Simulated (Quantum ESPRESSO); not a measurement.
**MgS (Niningerite) under biaxial strain, [111] free**

How do the gap, the valleys and the masses of MgS (Niningerite) change in a film strained to its substrate, grown along [111]? The cell was relaxed beforehand at this level; its volume lies 4.3 % under that of the starting entry.

Method: DFT LDA, scalar-relativistic, plane waves, GBRV ultrasoft pseudopotentials, in Quantum ESPRESSO 7.5.

## Step 1: The structure

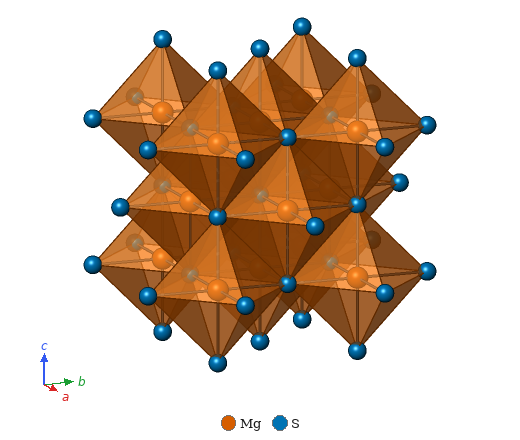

Start, viewed slightly off an axis; magnesium orange, sulfur blue. This picture shows the conventional cell, with its axes. Some periodic images of atoms are drawn too.

## Step 2: Ground state

The ground state of the cell from which the strained cells are made.

Contents of scf.in:

```
 &control
    calculation='scf',
    prefix='x',
    outdir='./tmp',
    pseudo_dir='./pseudo',
    tprnfor=.true.,
    tstress=.true.,
 /
 &system
    ibrav=0,
    nat=2,
    ntyp=2,
    ecutwfc=45.0,
    ecutrho=270.0,
    occupations='fixed',
    nbnd=10,
 /
 &electrons
    conv_thr=1.0d-12,
    mixing_beta=0.7,
    electron_maxstep=100,
 /
ATOMIC_SPECIES
 Mg     24.3050  Mg.upf
 S      32.0600  S.upf
CELL_PARAMETERS angstrom
     0.000000000    2.564087298    2.564087298
     2.564087298    0.000000000    2.564087298
     2.564087298    2.564087298    0.000000000
ATOMIC_POSITIONS crystal
 Mg     0.000000000   0.000000000   0.000000000
 S      0.500000000   0.500000000   0.500000000
K_POINTS automatic
 6 6 6 0 0 0
```

The run is started by

```sh
> OMP_NUM_THREADS=1 mpirun -n 4 pw.x -nk 4 -in scf.in > scf.out
```

Log:

```text
Program PWSCF v.7.5

     This program is part of the open-source Quantum ESPRESSO suite
     for quantum simulation of materials; please cite
         "P. Giannozzi et al., J. Phys.:Condens. Matter 21 395502 (2009);
         "P. Giannozzi et al., J. Phys.:Condens. Matter 29 465901 (2017);
         "P. Giannozzi et al., J. Chem. Phys. 152 154105 (2020);
     in publications or presentations arising from this work. More details at

     Message from routine setup:
[...]
Total force =     0.000000     Total SCF correction =     0.000000

     Computing stress (Cartesian axis) and pressure

          total   stress  (Ry/bohr**3)                   (kbar)     P=        0.07
   0.00000050   0.00000000   0.00000000            0.07        0.00        0.00
   0.00000000   0.00000050  -0.00000000            0.00        0.07       -0.00
  -0.00000000  -0.00000000   0.00000050           -0.00       -0.00        0.07

     Writing all to output data dir ./tmp/x.save/ :
     XML data file, charge density, pseudopotentials, collected wavefunctions

   JOB DONE.
[key lines of the parts left out:]
!    total energy              =    -149.37587163 Ry
convergence has been achieved in  12 iterations
```

Run time: 3.1 s. Hardware: 4 MPI ranks of Arm Neoverse V1, shared host; peak memory 0.08 GiB; 12 s of CPU time.

A gap read on the k-mesh alone can miss the band edges.

Numbers from this step:

| Item | Value |
| --- | --- |
| free energy | -2032.3623 eV |
| energy per atom | -1016.1811 eV |
| volume per atom | 16.86 Å³ |
| pressure | 0.007000 GPa |
| gap on the ground-state mesh | 2.648 eV |

At this level the gap is 2.65 eV on the k-mesh of the self-consistent run, which can miss the band edges.

## Step 3: Cell, strain +0 %

The unstrained member of the series.

scf.in: that of step 2 with these lines changed.

```diff
@@ -14,7 +14,8 @@
     ecutrho=270.0,
-    occupations='fixed',
-    nbnd=10,
+    occupations='smearing',
+    smearing='gaussian',
+    degauss=0.001,
  /
  &electrons
-    conv_thr=1.0d-12,
+    conv_thr=1.0d-10,
     mixing_beta=0.7,
```

Log:

```text
[banner, memory and clock lines left out]
Program PWSCF v.7.5

     Message from routine setup:
     using ibrav=0 with symmetry is DISCOURAGED, use correct ibrav instead

     G-vector sticks info

     bravais-lattice index     =            0
     lattice parameter (alat)  =       6.8525  a.u.
     unit-cell volume          =     227.5228 (a.u.)^3
     number of atoms/cell      =            2
     number of atomic types    =            2
[...]
Total force =     0.000000     Total SCF correction =     0.000000

     Computing stress (Cartesian axis) and pressure

          total   stress  (Ry/bohr**3)                   (kbar)     P=        0.10
   0.00000065  -0.00000000  -0.00000000            0.10       -0.00       -0.00
  -0.00000000   0.00000065  -0.00000000           -0.00        0.10       -0.00
  -0.00000000  -0.00000000   0.00000065           -0.00       -0.00        0.10

     XML data file, charge density, pseudopotentials, collected wavefunctions
[key lines of the parts left out:]
!    total energy              =    -149.37587163 Ry
the Fermi energy is     7.9091 ev
convergence has been achieved in   8 iterations
```

Elapsed: 2.7 s, on 4 MPI ranks; peak memory 0.08 GiB; 11 s of CPU time.

The pressure is 0.01 GPa.

The run ends at a pressure of 0.01 GPa.

## Step 4: Band edges, strain +0 %

Central differences along 13 directions give the curvature at each extremum. Two step lengths are used, which the caption names.

Contents of bands.in:

```
 &control
  verbosity = 'high'
    calculation='bands',
    prefix='x',
    outdir='./tmp',
    pseudo_dir='./pseudo',
 /
 &system
  nbnd = 16
    ibrav=0,
    nat=2,
    ntyp=2,
    ecutwfc=45.0,
    ecutrho=270.0,
    occupations='smearing',
    smearing='gaussian',
    degauss=0.001,
 /
 &electrons
  diago_full_acc = .true.
  diago_thr_init = 1.0d-9
    conv_thr=1.0d-10,
    mixing_beta=0.7,
    electron_maxstep=100,
 /
ATOMIC_SPECIES
 Mg     24.3050  Mg.upf
 S      32.0600  S.upf
CELL_PARAMETERS angstrom
     0.000000000    2.564087298    2.564087298
     2.564087298    0.000000000    2.564087298
     2.564087298    2.564087298    0.000000000
ATOMIC_POSITIONS crystal
 Mg     0.000000000   0.000000000   0.000000000
 S      0.500000000   0.500000000   0.500000000
K_POINTS crystal
 106
   0.000000000 -0.500000000 -0.500000000 1
   0.000000000 -0.483676513 -0.483676513 1
   0.016323487 -0.500000000 -0.483676513 1
   0.016323487 -0.483676513 -0.500000000 1
   0.011542448 -0.488457552 -0.476915104 1
  -0.011542448 -0.488457552 -0.500000000 1
   0.011542448 -0.476915104 -0.488457552 1
  -0.011542448 -0.500000000 -0.488457552 1
      [... 98 more points cut here ...]
```

The run is started by

```sh
> OMP_NUM_THREADS=1 mpirun -n 4 pw.x -nk 4 -in bands.in > bands.out
```

Log:

```text
[banner, memory and clock lines left out]
Program PWSCF v.7.5

     Atomic positions and unit cell read from directory:
     ./tmp/x.save/

     Message from routine setup:
     using ibrav=0 with symmetry is DISCOURAGED, use correct ibrav instead

     G-vector sticks info

     bravais-lattice index     =            0
     lattice parameter (alat)  =       6.8525  a.u.
     unit-cell volume          =     227.5228 (a.u.)^3
     number of atoms/cell      =            2
     number of atomic types    =            2
     number of electrons       =        16.00
[...]
k =-0.6840-0.0000 0.0000 (  1162 PWs)   bands (ev):

   -67.3759 -34.8161 -34.8118 -34.8118  -4.5113   2.0801   4.7457   4.7457
[...]
k =-0.7071 0.0231-0.0000 (  1162 PWs)   bands (ev):

[...]
k =-0.7071-0.0000 0.0231 (  1162 PWs)   bands (ev):

[...]
[... levels at further points cut ...]
          k = 0.0100-0.0100-0.0100 (  1175 PWs)   bands (ev):

   -67.3765 -34.8087 -34.8086 -34.8086  -6.3594   6.5273   6.5441   6.5441
    10.3887  14.3043  14.3162  14.3162  16.7446  16.7446  19.0266  19.8608

     XML data file, pseudopotentials, collected wavefunctions
```

Elapsed: 8.9 s, on 4 MPI ranks; peak memory 0.08 GiB; 35 s of CPU time.

Principal masses from central differences at 0.008 and 0.03 1/Å; none where several bands meet, where no mass tensor could be fitted or where the gap at the point is too small for a parabola; 0.04 and 0.08 1/Å away from Γ, extrapolated to zero step, since the plane-wave count jumps with k. Band extrema:

| band | point | k1 | k2 | k3 | valleys in the zone | degeneracy | E - E_VBM (eV) | direct gap there (eV) | m1 (m_e) | m2 (m_e) | m3 (m_e) | DOS mass of one valley (m_e) | conductivity mass (m_e) | non-parabolicity (1/eV) |
| --- | --- | --- | --- | --- | --- | --- | --- | --- | --- | --- | --- | --- | --- | --- |
| conduction | X | 0 | 0.5 | 0.5 | 3 | 1 | 2.648 | 4.451 | 0.284 | 0.284 | 0.529 | 0.35 | 0.336 | - |
| valence | Γ | 0 | 0 | 0 | 1 | 3 | 0 | 3.828 | - | - | - | - | - | - |

The gap is 2.648 eV. Spin–orbit coupling, left out, would remix the top valence bands.

## Step 5: Cell, strain -0.5 %

The strain in the plane is imposed. The free axis is adjusted in a few runs until its stress vanishes, with the ions relaxed where symmetry leaves them free; the last run is shown.

The cell differs from the one that the last finished run ended in (α 60.0 → 59.6°, β 60.0 → 59.6°, γ 60.0 → 59.6°; other edges change by under 0.2 %).

scf.in: that of step 3 with these lines changed.

```diff
@@ -27,5 +27,5 @@
 CELL_PARAMETERS angstrom
-     0.000000000    2.564087298    2.564087298
-     2.564087298    0.000000000    2.564087298
-     2.564087298    2.564087298    0.000000000
+     0.013675132    2.564941994    2.564941994
+     2.564941994    0.013675132    2.564941994
+     2.564941994    2.564941994    0.013675132
 ATOMIC_POSITIONS crystal
```

The run is started by

```sh
> OMP_NUM_THREADS=1 mpirun -n 4 pw.x -nk 4 -in scf.in > scf.out
```

Log:

```text
[banner, memory and clock lines left out]
Program PWSCF v.7.5

     Message from routine setup:
     using ibrav=0 with symmetry is DISCOURAGED, use correct ibrav instead

     G-vector sticks info

     bravais-lattice index     =            0
     lattice parameter (alat)  =       6.8548  a.u.
     unit-cell volume          =     225.9291 (a.u.)^3
     number of atoms/cell      =            2
     number of atomic types    =            2
[...]
Total force =     0.000000     Total SCF correction =     0.000000

     Computing stress (Cartesian axis) and pressure

          total   stress  (Ry/bohr**3)                   (kbar)     P=        6.04
   0.00004105  -0.00002106  -0.00002106            6.04       -3.10       -3.10
  -0.00002106   0.00004105  -0.00002106           -3.10        6.04       -3.10
  -0.00002106  -0.00002106   0.00004105           -3.10       -3.10        6.04

     XML data file, charge density, pseudopotentials, collected wavefunctions
[key lines of the parts left out:]
!    total energy              =    -149.37579371 Ry
the Fermi energy is     8.0575 ev
convergence has been achieved in   9 iterations
```

Run time: 3.9 s. Hardware: 4 MPI ranks; peak memory 0.21 GiB.

With a free strain of +0.30 %, built into this cell, the stress on the free axis is gone.

## Step 6: Band edges, strain -0.5 %

Contents of bands.in:

```
 &control
  verbosity = 'high'
    calculation='bands',
    prefix='x',
    outdir='./tmp',
    pseudo_dir='./pseudo',
 /
 &system
  nbnd = 16
    ibrav=0,
    nat=2,
    ntyp=2,
    ecutwfc=45.0,
    ecutrho=270.0,
    occupations='smearing',
    smearing='gaussian',
    degauss=0.001,
 /
 &electrons
  diago_full_acc = .true.
  diago_thr_init = 1.0d-9
    conv_thr=1.0d-10,
    mixing_beta=0.7,
    electron_maxstep=100,
 /
ATOMIC_SPECIES
 Mg     24.3050  Mg.upf
 S      32.0600  S.upf
CELL_PARAMETERS angstrom
     0.013675132    2.564941994    2.564941994
     2.564941994    0.013675132    2.564941994
     2.564941994    2.564941994    0.013675132
ATOMIC_POSITIONS crystal
 Mg     0.000000000   0.000000000   0.000000000
 S      0.500000000   0.500000000   0.500000000
K_POINTS crystal
 159
   0.000000000  0.500000000  0.500000000 1
   0.000087059  0.516328928  0.516328928 1
   0.016328928  0.500087059  0.516328928 1
   0.016328928  0.516328928  0.500087059 1
   0.011607855  0.511607855  0.523092591 1
  -0.011484736  0.511484736  0.500000000 1
   0.011607855  0.523092591  0.511607855 1
  -0.011484736  0.500000000  0.511484736 1
      [... 151 more points cut here ...]
```

The run is started by

```sh
> OMP_NUM_THREADS=1 mpirun -n 4 pw.x -nk 4 -in bands.in > bands.out
```

Log:

```text
[banner, memory and clock lines left out]
Program PWSCF v.7.5

     Atomic positions and unit cell read from directory:
     ./tmp/x.save/

     Message from routine setup:
     using ibrav=0 with symmetry is DISCOURAGED, use correct ibrav instead

     G-vector sticks info

     bravais-lattice index     =            0
     lattice parameter (alat)  =       6.8548  a.u.
     unit-cell volume          =     225.9291 (a.u.)^3
     number of atoms/cell      =            2
     number of atomic types    =            2
     number of electrons       =        16.00
[...]
k = 0.7321-0.0019-0.0019 (  1160 PWs)   bands (ev):

   -67.2793 -34.7204 -34.7162 -34.7151  -4.4444   2.1264   4.7782   4.8496
[...]
k = 0.7090 0.0212-0.0019 (  1156 PWs)   bands (ev):

[...]
k = 0.7090-0.0019 0.0212 (  1156 PWs)   bands (ev):

[...]
[... levels at further points cut ...]
          k = 0.0720 0.0187-0.0274 (  1173 PWs)   bands (ev):

   -67.2799 -34.7133 -34.7130 -34.7117  -6.2747   6.3294   6.5336   6.6059
    10.8068  14.1858  14.4785  14.5648  16.3981  16.8220  19.4769  20.0576

     XML data file, pseudopotentials, collected wavefunctions
```

The job ended after 12 s (4 MPI ranks; peak memory 0.21 GiB; 50 s of CPU time).

Principal masses from central differences at 0.008 and 0.03 1/Å; none where several bands meet, where no mass tensor could be fitted or where the gap at the point is too small for a parabola; 0.04 and 0.08 1/Å away from Γ, extrapolated to zero step, since the plane-wave count jumps with k; further search points (duplicates, points on the flank of a listed extremum, points without a mass tensor) are left out. Band extrema:

| band | point | k1 | k2 | k3 | valleys in the zone | degeneracy | E - E_VBM (eV) | direct gap there (eV) | m1 (m_e) | m2 (m_e) | m3 (m_e) | DOS mass of one valley (m_e) | conductivity mass (m_e) | non-parabolicity (1/eV) |
| --- | --- | --- | --- | --- | --- | --- | --- | --- | --- | --- | --- | --- | --- | --- |
| conduction | X | 0 | 0.5 | 0.5 | 3 | 1 | 2.635 | 4.445 | 0.272 | 0.298 | 0.53 | 0.35 | 0.337 | - |
| valence | Γ | 0 | 0 | 0 | 1 | 2 | 0 | 3.858 | - | - | - | - | - | - |

The gap is 2.635 eV, -13 meV against the first member of the series.

## Step 7: Cell, strain +0.5 %

The cell differs from the one that the last finished run ended in (α 59.6 → 60.3°, β 59.6 → 60.3°, γ 59.6 → 60.3°; other edges change by under 0.2 %).

scf.in: that of step 5 with these lines changed.

```diff
@@ -27,5 +27,5 @@
 CELL_PARAMETERS angstrom
-     0.013675132    2.564941994    2.564941994
-     2.564941994    0.013675132    2.564941994
-     2.564941994    2.564941994    0.013675132
+    -0.013287670    2.563620064    2.563620064
+     2.563620064   -0.013287670    2.563620064
+     2.563620064    2.563620064   -0.013287670
 ATOMIC_POSITIONS crystal
```

The run is started by

```sh
> OMP_NUM_THREADS=1 mpirun -n 4 pw.x -nk 4 -in scf.in > scf.out
```

Log:

```text
[banner, memory and clock lines left out]
Program PWSCF v.7.5

     Message from routine setup:
     using ibrav=0 with symmetry is DISCOURAGED, use correct ibrav instead

     G-vector sticks info

     bravais-lattice index     =            0
     lattice parameter (alat)  =       6.8513  a.u.
     unit-cell volume          =     229.1664 (a.u.)^3
     number of atoms/cell      =            2
     number of atomic types    =            2
[...]
Total force =     0.000000     Total SCF correction =     0.000000

     Computing stress (Cartesian axis) and pressure

          total   stress  (Ry/bohr**3)                   (kbar)     P=       -5.84
  -0.00003969   0.00001976   0.00001976           -5.84        2.91        2.91
   0.00001976  -0.00003969   0.00001976            2.91       -5.84        2.91
   0.00001976   0.00001976  -0.00003969            2.91        2.91       -5.84

     XML data file, charge density, pseudopotentials, collected wavefunctions
[key lines of the parts left out:]
!    total energy              =    -149.37581314 Ry
the Fermi energy is     7.7568 ev
convergence has been achieved in   9 iterations
```

Wall time 4 s (4 MPI ranks); peak memory 0.21 GiB; 16 s of CPU time.

With a free strain of -0.28 %, built into this cell, the stress on the free axis is gone.

## Step 8: Band edges, strain +0.5 %

Contents of bands.in:

```
 &control
  verbosity = 'high'
    calculation='bands',
    prefix='x',
    outdir='./tmp',
    pseudo_dir='./pseudo',
 /
 &system
  nbnd = 16
    ibrav=0,
    nat=2,
    ntyp=2,
    ecutwfc=45.0,
    ecutrho=270.0,
    occupations='smearing',
    smearing='gaussian',
    degauss=0.001,
 /
 &electrons
  diago_full_acc = .true.
  diago_thr_init = 1.0d-9
    conv_thr=1.0d-10,
    mixing_beta=0.7,
    electron_maxstep=100,
 /
ATOMIC_SPECIES
 Mg     24.3050  Mg.upf
 S      32.0600  S.upf
CELL_PARAMETERS angstrom
    -0.013287670    2.563620064    2.563620064
     2.563620064   -0.013287670    2.563620064
     2.563620064    2.563620064   -0.013287670
ATOMIC_POSITIONS crystal
 Mg     0.000000000   0.000000000   0.000000000
 S      0.500000000   0.500000000   0.500000000
K_POINTS crystal
 106
   0.000000000  0.500000000  0.500000000 1
  -0.000084592  0.516320512  0.516320512 1
   0.016320512  0.499915408  0.516320512 1
   0.016320512  0.516320512  0.499915408 1
   0.011480529  0.511480529  0.523080690 1
  -0.011600160  0.511600160  0.500000000 1
   0.011480529  0.523080690  0.511480529 1
  -0.011600160  0.500000000  0.511600160 1
      [... 98 more points cut here ...]
```

The run is started by

```sh
> OMP_NUM_THREADS=1 mpirun -n 4 pw.x -nk 4 -in bands.in > bands.out
```

Log:

```text
[banner, memory and clock lines left out]
Program PWSCF v.7.5

     Atomic positions and unit cell read from directory:
     ./tmp/x.save/

     Message from routine setup:
     using ibrav=0 with symmetry is DISCOURAGED, use correct ibrav instead

     G-vector sticks info

     bravais-lattice index     =            0
     lattice parameter (alat)  =       6.8513  a.u.
     unit-cell volume          =     229.1664 (a.u.)^3
     number of atoms/cell      =            2
     number of atomic types    =            2
     number of electrons       =        16.00
[...]
k = 0.7284 0.0018 0.0018 (  1162 PWs)   bands (ev):

   -67.4747 -34.9145 -34.9103 -34.9096  -4.5788   2.0334   4.6428   4.7113
[...]
k = 0.7053 0.0249 0.0018 (  1162 PWs)   bands (ev):

[...]
k = 0.7053 0.0018 0.0249 (  1162 PWs)   bands (ev):

[...]
[... levels at further points cut ...]
          k = 0.0100-0.0100-0.0100 (  1203 PWs)   bands (ev):

   -67.4753 -34.9080 -34.9067 -34.9067  -6.4016   6.4189   6.4343   6.5055
    10.2426  14.1819  14.1923  14.3257  16.6528  16.6533  18.9216  19.7041

     XML data file, pseudopotentials, collected wavefunctions
```

It took 9.8 s on 4 MPI ranks; peak memory 0.21 GiB.

Principal masses from central differences at 0.008 and 0.03 1/Å; none where several bands meet, where no mass tensor could be fitted or where the gap at the point is too small for a parabola; 0.04 and 0.08 1/Å away from Γ, extrapolated to zero step, since the plane-wave count jumps with k. Band extrema:

| band | point | k1 | k2 | k3 | valleys in the zone | degeneracy | E - E_VBM (eV) | direct gap there (eV) | m1 (m_e) | m2 (m_e) | m3 (m_e) | DOS mass of one valley (m_e) | conductivity mass (m_e) | non-parabolicity (1/eV) |
| --- | --- | --- | --- | --- | --- | --- | --- | --- | --- | --- | --- | --- | --- | --- |
| conduction | X | 0 | 0.5 | 0.5 | 3 | 1 | 2.583 | 4.384 | 0.273 | 0.297 | 0.528 | 0.35 | 0.336 | - |
| valence | Γ | 0 | 0 | 0 | 1 | 1 | 0 | 3.718 | 0.186 | 2.3 | 2.3 | 0.995 | 0.48 | - |

The gap is 2.583 eV, -64 meV against the first member of the series.

## Step 9: Cell, strain -1 %

The cell differs from the one that the last finished run ended in (α 60.3 → 59.3°, β 60.3 → 59.3°, γ 60.3 → 59.3°; other edges change by under 0.2 %).

scf.in: that of step 7 with these lines changed.

```diff
@@ -27,5 +27,5 @@
 CELL_PARAMETERS angstrom
-    -0.013287670    2.563620064    2.563620064
-     2.563620064   -0.013287670    2.563620064
-     2.563620064    2.563620064   -0.013287670
+     0.026996990    2.565443415    2.565443415
+     2.565443415    0.026996990    2.565443415
+     2.565443415    2.565443415    0.026996990
 ATOMIC_POSITIONS crystal
```

The run is started by

```sh
> OMP_NUM_THREADS=1 mpirun -n 4 pw.x -nk 4 -in scf.in > scf.out
```

Log:

```text
[banner, memory and clock lines left out]
Program PWSCF v.7.5

     Message from routine setup:
     using ibrav=0 with symmetry is DISCOURAGED, use correct ibrav instead

     G-vector sticks info

     bravais-lattice index     =            0
     lattice parameter (alat)  =       6.8563  a.u.
     unit-cell volume          =     224.2870 (a.u.)^3
     number of atoms/cell      =            2
     number of atomic types    =            2
[...]
Total force =     0.000000     Total SCF correction =     0.000000

     Computing stress (Cartesian axis) and pressure

          total   stress  (Ry/bohr**3)                   (kbar)     P=       12.41
   0.00008434  -0.00004233  -0.00004233           12.41       -6.23       -6.23
  -0.00004233   0.00008434  -0.00004233           -6.23       12.41       -6.23
  -0.00004233  -0.00004233   0.00008434           -6.23       -6.23       12.41

     XML data file, charge density, pseudopotentials, collected wavefunctions
[key lines of the parts left out:]
!    total energy              =    -149.37557275 Ry
the Fermi energy is     8.7174 ev
convergence has been achieved in   9 iterations
```

It took 3.9 s on 4 MPI ranks; peak memory 0.21 GiB; 15 s of CPU time.

With a free strain of +0.58 %, built into this cell, the stress on the free axis is gone.

(Part 1 of 3 ends here.)

[Launcher and loader lines and one remark on files are left out of these logs.]

[Logs are printed without paths, hosts, clocks, repeated set-up lines and the standing remarks that a program may print on its own settings, such as how far it seeks lower states.]

[Hosts, paths, dates, database ids (printed as entryN), source tags and the programs' standing remarks are cut or masked in the printed files.]
